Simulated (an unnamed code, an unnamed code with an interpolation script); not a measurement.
# Settings in Wannier-interpolated G0W0: K2PdCl4 (P4/mmm), part 2 of 2

Wanted: errors and cost of interpolated bands of K2PdCl4 (P4/mmm) under coarser or faulty settings.

unnamed code; maximally localised Wannier functions, LDA, plane waves, PAW; PAW set soft_1. Known limits of the many-body steps: not at the basis limit; no spin polarisation; d states lean on the start; no spin-orbit coupling; coarse k mesh.

So far. Step 4 (Wannier model on 4×4×8): Near the gap the model misses directly solved bands by 0.1 meV r.m.s. and by 1 meV at most in the window tested. This tests the starting bands, not the corrections carried with them.

## Step 5: Wannier model on 2×2×4

input.yaml reads:

```yaml
crystal:
  lattice:
    - [7.0259, 0.0, 0.0]
    - [0.0, 7.0259, 0.0]
    - [0.0, 0.0, 4.0797]
  atoms:
    - { symbol: K, position: [0.0, 0.5, 0.5] }
    - { symbol: K, position: [0.5, 0.0, 0.5] }
    - { symbol: Pd, position: [0.0, 0.0, 0.0] }
    - { symbol: Cl, position: [0.23214, 0.23214, 0.0] }
    - { symbol: Cl, position: [0.76786, 0.23214, 0.0] }
    - { symbol: Cl, position: [0.76786, 0.76786, 0.0] }
    - { symbol: Cl, position: [0.23214, 0.76786, 0.0] }
kpoints:
  mp_grid: { grid: [2, 2, 4] }
hamiltonian:
  xc: lda
  pseudopotentials: { kind: paw, paw: { folder: soft_1 }, xc_functional: pbe }
scf:
  occupations: { method: fixed }
  n_extra_bands: 107
output:
  wannier:
    kmesh: [2, 2, 4]
    projections: [{ species: Cl, l: p, shell: 3 }, { species: Pd, l: d, shell: 4 }]
    minimise: true
    write_hr: true
    seedname: w
    conv_tol: 1.0e-06
    max_iter: 20000
    stability_check: false
    disentanglement:
      window: [-2.21, 7.39]
      frozen_window: [-2.21, 4.39]
      conv_tol: 1.0e-08
```

Launch:

```sh
> dft run input.yaml --threads 8 --pin off --max-ram 18432MiB --backend cpu --events-out ev --progress --plain --runs-dir out
```

Numbers of over 12 decimals in the logs are rounded to 6 here.

What it wrote:

```text
[...]
Crystal: 7 atoms, lattice volume = 201.387 Å³
Basis set: ecut = 420 eV, 3945 PW (Γ)
Bands: 139, of which v1, the nominal top of the filled ones, is band 32 counted from 1 (31 counted from 0)
Symmetry: 16 space group operations
[...]
k-points: 9 of 16
[...]
SCF iter   1: F=—  HF=-14027.551244 eV  |F-HF|=—  |Δ(HF+E_count)|=         —  Δρ=6.59e-2  dr2=1.34e1  ethr=3.10e-3  ⟨swp⟩=4.1  Hψ=4440  notcnv=0  defer=899
[...]
SCF iter   9: F=-14022.993136 eV  HF=-14022.993136 eV  |F-HF|=2.47e-8  |Δ(HF+E_count)|=   4.55e-9  Δρ=2.59e-6  dr2=1.56e-8  ethr=1.56e-10  ⟨swp⟩=14.8  Hψ=11784  notcnv=0
SCF 1 converged in 9 iterations: F = -14022.993136 eV  dr2 = 1.56e-8
[...]
SCF converged after 9 iterations
Free energy (F): -14022.993136 eV
[...]
Internal energy: -14022.993136 eV  (E = F + TS)
E sigma→0 (E₀):  -14022.993136 eV
Fermi energy:    2.499158 eV
[...]
--- Band table (eV; the first three rows and the last of 9) ---
  k-point 0: bands = [... 28 lower, 1.6305, 1.7096, 2.4186, 2.4186, 4.6954, 6.4816, 7.8306, 9.4373, ... 103 higher]
  k-point 1: bands = [... 28 lower, 1.8047, 1.9951, 2.2976, 2.2976, 4.7141, 7.3409, 7.9967, 8.6680, ... 103 higher]
  k-point 2: bands = [... 28 lower, 1.9121, 2.1939, 2.1939, 2.4222, 4.7329, 6.7955, 8.9646, 9.1515, ... 103 higher]
  k-point 8: bands = [... 28 lower, 2.1139, 2.1139, 2.2091, 2.4992, 4.0379, 7.6175, 9.4459, 9.9495, ... 103 higher]
[...]
```

The job ended after 5.8 s (8 threads of INTEL XEON PLATINUM 8581C at 2.10GHz (Emerald Rapids), shared host; peak memory 1.4 GiB).

This step gave:

| Quantity | Value |
| --- | --- |
| gauge-invariant spread | 20.23 Å² |
| diagonal spread | 7.66e-5 Å² |
| off-diagonal spread | 0.4087 Å² |
| total spread | 20.64 Å² |
| least projectability | 0.7989 |
| localisation steps | 14 |
| disentanglement steps | 3 |
| r.m.s. interpolation error | 0.002762 eV |
| r.m.s. error near the gap | 0.003380 eV |

Near the gap the model misses directly solved bands by 3.4 meV r.m.s. and by 22 meV at most in the window tested. This tests the starting bands, not the corrections carried with them.

Frozen up to 1.89 eV; above it the model need not follow the bands. Electronic bands along the path, in eV, zero at the valence-band top; v1 is the highest filled band, c1 the lowest empty one:

| point | v4 | v3 | v2 | v1 | c1 |
| --- | --- | --- | --- | --- | --- |
| Γ | -0.87 | -0.79 | -0.08 | -0.08 | 2.20 |
| X | -0.90 | -0.53 | -0.10 | -0.02 | 1.90 |
| M | -0.87 | -0.20 | -0.03 | -0.03 | 1.39 |
| Γ | -0.87 | -0.79 | -0.08 | -0.08 | 2.20 |
| Z | -0.59 | -0.31 | -0.31 | -0.08 | 2.23 |
| R | -0.45 | -0.42 | -0.29 | -0.02 | 1.96 |
| A | -0.39 | -0.39 | -0.29 | 0.00 | 1.54 |
| Z | -0.59 | -0.31 | -0.31 | -0.08 | 2.23 |
| jump to X | -0.90 | -0.53 | -0.10 | -0.02 | 1.90 |
| R | -0.45 | -0.42 | -0.29 | -0.02 | 1.96 |
| jump to M | -0.87 | -0.20 | -0.03 | -0.03 | 1.39 |
| A | -0.39 | -0.39 | -0.29 | 0.00 | 1.54 |

The same for Kohn-Sham, solved directly:

| point | v4 | v3 | v2 | v1 | c1 |
| --- | --- | --- | --- | --- | --- |
| Γ | -0.87 | -0.79 | -0.08 | -0.08 | 2.20 |
| X | -0.90 | -0.53 | -0.10 | -0.02 | 1.90 |
| M | -0.87 | -0.20 | -0.03 | -0.03 | 1.39 |
| Γ | -0.87 | -0.79 | -0.08 | -0.08 | 2.20 |
| Z | -0.59 | -0.31 | -0.31 | -0.08 | 2.23 |
| R | -0.45 | -0.42 | -0.29 | -0.02 | 1.96 |
| A | -0.39 | -0.39 | -0.29 | 0.00 | 1.54 |
| Z | -0.59 | -0.31 | -0.31 | -0.08 | 2.23 |
| X | -0.90 | -0.53 | -0.10 | -0.02 | 1.90 |
| R | -0.45 | -0.42 | -0.29 | -0.02 | 1.96 |
| M | -0.87 | -0.20 | -0.03 | -0.03 | 1.39 |
| A | -0.39 | -0.39 | -0.29 | 0.00 | 1.54 |

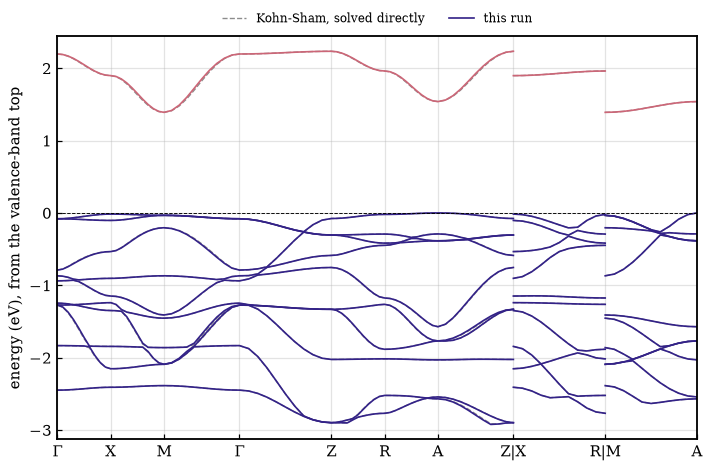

Electronic bands along the path; lines of filled and empty bands in two colours; dashed: Kohn-Sham, solved directly.

## Step 6: A faulty Wannier input

input.yaml: that of step 5 with these lines changed.

```diff
@@ -31,5 +31,2 @@
     stability_check: false
-    disentanglement:
-      window: [-2.21, 7.39]
-      frozen_window: [-2.21, 4.39]
-      conv_tol: 1.0e-08
+    disentanglement: { window: [-2.21, 7.39] }
```

What it wrote:

```text
[...]
Crystal: 7 atoms, lattice volume = 201.387 Å³
Basis set: ecut = 420 eV, 3945 PW (Γ)
Bands: 139, of which v1, the nominal top of the filled ones, is band 32 counted from 1 (31 counted from 0)
Symmetry: 16 space group operations
[...]
k-points: 9 of 16
[...]
SCF iter   1: F=—  HF=-14027.551244 eV  |F-HF|=—  |Δ(HF+E_count)|=         —  Δρ=6.59e-2  dr2=1.34e1  ethr=3.10e-3  ⟨swp⟩=4.1  Hψ=4440  notcnv=0  defer=899
[...]
SCF iter   9: F=-14022.993136 eV  HF=-14022.993136 eV  |F-HF|=2.47e-8  |Δ(HF+E_count)|=   4.55e-9  Δρ=2.59e-6  dr2=1.56e-8  ethr=1.56e-10  ⟨swp⟩=14.8  Hψ=11784  notcnv=0
SCF 1 converged in 9 iterations: F = -14022.993136 eV  dr2 = 1.56e-8
[...]
SCF converged after 9 iterations
Free energy (F): -14022.993136 eV
[...]
Internal energy: -14022.993136 eV  (E = F + TS)
E sigma→0 (E₀):  -14022.993136 eV
Fermi energy:    2.499158 eV
[...]
--- Band table (eV; the first three rows and the last of 9) ---
  k-point 0: bands = [... 28 lower, 1.6305, 1.7096, 2.4186, 2.4186, 4.6954, 6.4816, 7.8306, 9.4373, ... 103 higher]
  k-point 1: bands = [... 28 lower, 1.8047, 1.9951, 2.2976, 2.2976, 4.7141, 7.3409, 7.9967, 8.6680, ... 103 higher]
  k-point 2: bands = [... 28 lower, 1.9121, 2.1939, 2.1939, 2.4222, 4.7329, 6.7955, 8.9646, 9.1515, ... 103 higher]
  k-point 8: bands = [... 28 lower, 2.1139, 2.1139, 2.2091, 2.4992, 4.0379, 7.6175, 9.4459, 9.9495, ... 103 higher]
[...]
```

Wall time 5.4 s (8 threads); peak memory 1.4 GiB; 37 s of CPU time.

Numbers from this step:

```yaml
gauge_invariant_spread: 20.20 Å²
diagonal_spread: 1.20e-4 Å²
off_diagonal_spread: 0.3927 Å²
total_spread: 20.59 Å²
least_projectability: 0.7989
localisation_steps: 14
disentanglement_steps: 22
r_m_s_interpolation_error: 0.004821 eV
r_m_s_error_near_the_gap: 0.003645 eV
```

No frozen window. The electronic bands at the labelled points (eV, zero at the valence-band top; v1 is the highest filled band, c1 the lowest empty one):

(Unchanged from step 5.)

The same for Kohn-Sham, solved directly:

(Unchanged from step 5.)

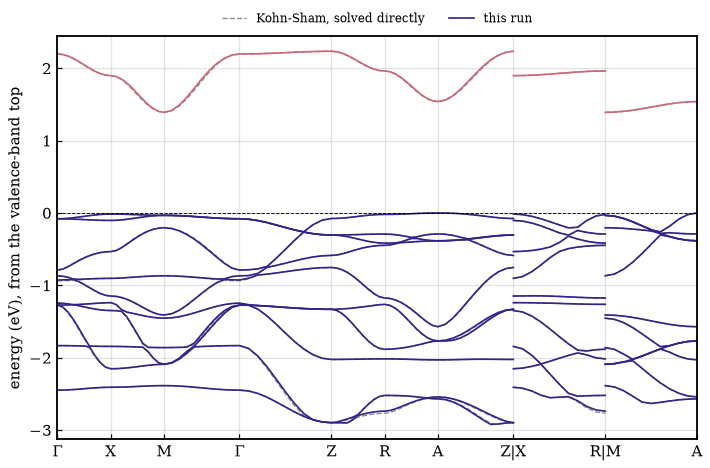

Electronic bands along the path; lines of filled and empty bands in two colours; dashed: Kohn-Sham, solved directly.

The fault put into this input: nothing frozen.

## Step 7: G0W0: 2×2×4 mesh, 757 empty bands, screening to 140 eV, PAW set soft_1 files

Now the one-shot GW correction: screening in the RPA, then the self-energy of the levels asked for.

This step: G0W0 on LDA, plane waves, PAW; PAW set soft_1.

input.yaml, the sections that differ from step 6:

```yaml
scf:
  occupations: { method: fixed }
gw:
  n_empty_bands: 757
  ecut_chi: 140.0
  qp_bands: [v16, c1]
  screening: { model: contour_deformation }
# crystal, kpoints, hamiltonian: as in step 6
# output: removed
```

What it wrote:

```text
[...]
Crystal: 7 atoms, lattice volume = 201.387 Å³
Basis set: ecut = 420 eV, 3945 PW (Γ)
Bands: 39, of which v1, the nominal top of the filled ones, is band 32 counted from 1 (31 counted from 0)
Symmetry: 16 space group operations
[...]
k-points: 9 of 16
[...]
8    21     -0.5904   -22.4196     4.0365   -17.1402  0.7185    -1.9363    -1.8332  root ?
[...]
8    30      2.1139   -29.1491     4.1840   -23.9297  0.7418     1.0423     1.0785  root
     8    31      2.2090   -28.9463     3.9994   -23.8852  0.7498     1.1177     1.1474  root
     8    32      2.4991   -30.0347     3.9077   -25.1955  0.7525     1.5499     1.5675  root
     8    33      4.0378   -18.0620    -3.2133   -22.6545  0.7713     5.4402     5.4170  root
[key lines of the parts left out:]
SCF converged after 10 iterations
Free energy (F): -14022.993136 eV
Fermi energy:    2.499083 eV
```

It took 4.4 min on 8 threads; peak memory 7.5 GiB; 29 min of CPU time.

The G0W0 gap on the mesh is 3.664 eV.

## Step 8: G0W0: 2×2×4 mesh, 352 empty bands, screening to 84 eV, PAW set soft_1 files

input.yaml: that of step 7 with these lines changed.

```diff
@@ -21,4 +21,4 @@
 gw:
-  n_empty_bands: 757
-  ecut_chi: 140.0
+  n_empty_bands: 352
+  ecut_chi: 84
   qp_bands: [v16, c1]
```

What it wrote:

```text
[...]
Crystal: 7 atoms, lattice volume = 201.387 Å³
Basis set: ecut = 420 eV, 3945 PW (Γ)
Bands: 39, of which v1, the nominal top of the filled ones, is band 32 counted from 1 (31 counted from 0)
Symmetry: 16 space group operations
[...]
k-points: 9 of 16
[...]
8    23     -0.0697   -20.4150     2.8478   -16.5190  0.7240    -1.0757    -1.1179  root ?
[...]
8    30      2.1139   -29.1491     4.3544   -23.9297  0.7463     1.2275     1.2489  root
     8    31      2.2090   -28.9463     4.1910   -23.8852  0.7538     1.3214     1.3390  root
     8    32      2.4991   -30.0347     4.0849   -25.1955  0.7559     1.7336     1.7448  root
     8    33      4.0378   -18.0620    -3.0221   -22.6545  0.7783     5.6408     5.6081  root
[key lines of the parts left out:]
SCF converged after 10 iterations
Free energy (F): -14022.993136 eV
Fermi energy:    2.499083 eV
```

Elapsed: 59 s, on 8 threads; peak memory 2.7 GiB; 5.9 min of CPU time.

The G0W0 gap on the mesh is 3.667 eV.

## Step 9: G0W0: 2×2×4 mesh, 757 empty bands, screening to 140 eV, plasmon pole, PAW set soft_1 files

input.yaml: that of step 8 with these lines changed.

```diff
@@ -21,5 +21,5 @@
 gw:
-  n_empty_bands: 352
-  ecut_chi: 84
+  n_empty_bands: 757
+  ecut_chi: 140.0
   qp_bands: [v16, c1]
-  screening: { model: contour_deformation }
+  screening: { model: godby_needs }
```

What it wrote:

```text
[...]
Crystal: 7 atoms, lattice volume = 201.387 Å³
Basis set: ecut = 420 eV, 3945 PW (Γ)
Bands: 39, of which v1, the nominal top of the filled ones, is band 32 counted from 1 (31 counted from 0)
Symmetry: 16 space group operations
[...]
k-points: 9 of 16
[...]
0    24      0.6660   -20.7407     2.9948   -16.2689  0.7859    -0.8313    -0.8110  root
[...]
8    30      2.1139   -29.1491     4.2070   -23.9297  0.7790     1.0936     1.1015  root
     8    31      2.2090   -28.9463     4.0500   -23.8852  0.7808     1.1890     1.1980  root
     8    32      2.4991   -30.0347     3.9749   -25.1955  0.7826     1.6289     1.6348  root
     8    33      4.0378   -18.0620    -3.0445   -22.6545  0.7930     5.5966     5.5858  root
[key lines of the parts left out:]
SCF converged after 10 iterations
Free energy (F): -14022.993136 eV
Fermi energy:    2.499083 eV
```

It took 9.1 min on 8 threads; peak memory 7.6 GiB.

The G0W0 gap on the mesh is 3.753 eV.

## Step 10: Interpolated results

Times are wall times on 8 threads of INTEL XEON PLATINUM 8581C at 2.10GHz (Emerald Rapids), shared host, good to a factor of about two.

| GW mesh | empty bands | cutoff (eV) | frequency | gap on mesh (eV) | gap over zone (eV) | direct gap (eV) | valence width (eV) | GW time |
| --- | --- | --- | --- | --- | --- | --- | --- | --- |
| 2×2×4 | 757 | 140 | contour deformation | 3.664 | 3.664 | 3.849 | 4.496 | 4.4 min |
| 2×2×4 | 352 | 84 | contour deformation | 3.667 | 3.667 | 3.845 | 4.531 | 59 s |
| 2×2×4 | 757 | 140 | plasmon pole | 3.753 | 3.753 | 3.951 | 4.846 | 9.1 min |

## Step 11: Outcome

```yaml
2x2x4_mesh_757_empty_bands_screening_to_140_ev_paw_set_soft_1_files: 3.66 eV
2x2x4_mesh_352_empty_bands_screening_to_84_ev_paw_set_soft_1_files: 3.67 eV
2x2x4_mesh_757_empty_bands_screening_to_140_ev_plasmon_pole_paw_set_soft_1_files: 3.75 eV
```

What this shows: The largest change, +0.09 eV in the gap over the zone, comes with 2×2×4 mesh, 757 empty bands, screening to 140 eV, plasmon pole, PAW set soft_1 files. The first run is a reference, not a converged one, and where a row moves several settings no single cause can be named. Nothing frozen (2×2×4): the miss near the gap goes from 3 (the model on 2×2×4) to 4 meV and the total spread from 20.6 to 20.6 Å². With 2×2×4 mesh, 352 empty bands, screening to 84 eV, PAW set soft_1 files the gap over the zone moves by +0.003 eV and that on the mesh by +0.003 eV. With 2×2×4 mesh, 757 empty bands, screening to 140 eV, plasmon pole, PAW set soft_1 files the gap over the zone moves by +0.09 eV and that on the mesh by +0.09 eV. Gaps over the zone and on the mesh differ where an edge lies off the mesh, or where a GW run starts from another density: the starting gap over the zone is 1.390 eV, on the GW meshes it is 1.390 eV. The 2×2×4 mesh is coarse for this cell (its supercell is 14 Å along the shortest edge). The RPA ε∞ on it, from the LDA start, is 2.38 and 2.91; such meshes misread the long-range screening, most where the gap is narrow. The runs have no spin polarisation. For a closed low-spin shell that is the natural state; where a d or f shell is open it is a constraint, and the gap is then not the crystal's own. With d states at the gap, one-shot GW leans hard on its start. The many-body steps are scalar-relativistic: spin-orbit coupling is not in them.

[Paths, hosts, dates, memory and timing lines, banners, echoed tables and standing remarks are left out of the program output.]

[Logs are printed without paths, hosts, clocks, repeated set-up lines and the standing remarks that a program may print on its own settings, such as how far it seeks lower states.]

[Runs of the session that timed out or met a known fault of the program may be left out.]

[Hosts, paths, dates, database ids (printed as entryN), source tags and the programs' standing remarks are cut or masked in the printed files.]
